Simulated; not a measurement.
# MoSi₂(001) seen layer by layer

A film of MoSi₂ (space group I4/mmm) with (001) faces, 12 atomic planes thick (a = 3.200 Å in the plane). The left map weighs each state by its share in the outer layers of one face and the vacuum above them, the right one by its share in a slice in the middle. Taken from a PBE calculation by the program (a plane-wave cutoff of 420 eV and 12 × 12 × 1 k-points). Zero is the Fermi level.

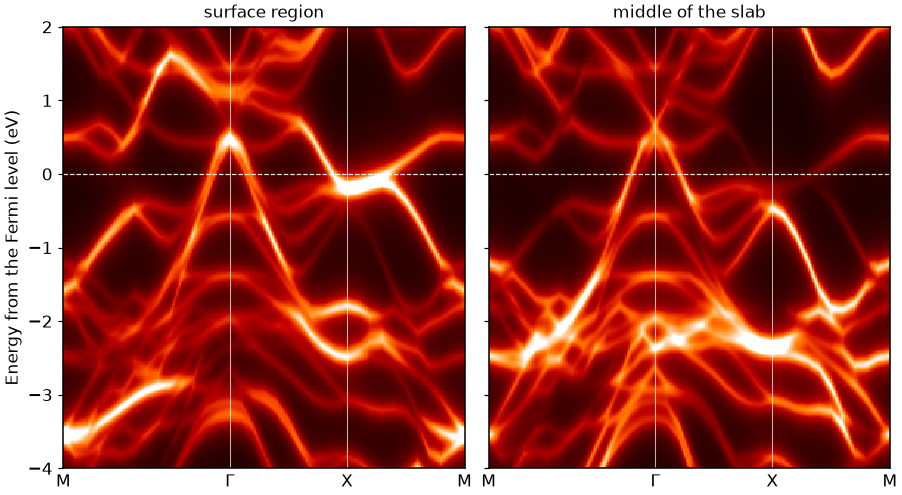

Some levels have almost nothing in the middle of the slab. At the labelled points these stand out:

| point | energy (eV) | weight in the two outer regions (%) | weight in the middle region (%) |
| --- | --- | --- | --- |
| Γ | 0.50 | 90 | 2 |
| X | −1.79 | 86 | 0 |
| M | −3.53 | 87 | 2 |

A surface state looks like this in a slab calculation. For comparison, half of all levels shown have more than 36 % of their weight in the outer regions and more than 21 % in the middle one. In a film of 12 planes other surface states can reach the middle too and so miss this list.

Bulk bands come out as bundles of lines, one for each standing wave across the film, where a thick crystal would show a filled area. For this picture levels are drawn 180 meV wide (full width at half height), and joined by number between the computed points, so a crossing can look like a narrow gap; bright means much weight. Each panel has its own colour scale. Spin–orbit coupling is left out.

Run time: 48 s on 4 threads of Intel Xeon at 2.50GHz (Skylake/Cascade Lake), shared host (SCF, states at listed k-points and DOS, PBE, Si2Mo, 12 atoms, k-mesh 12×12×1, cutoff 420 eV).
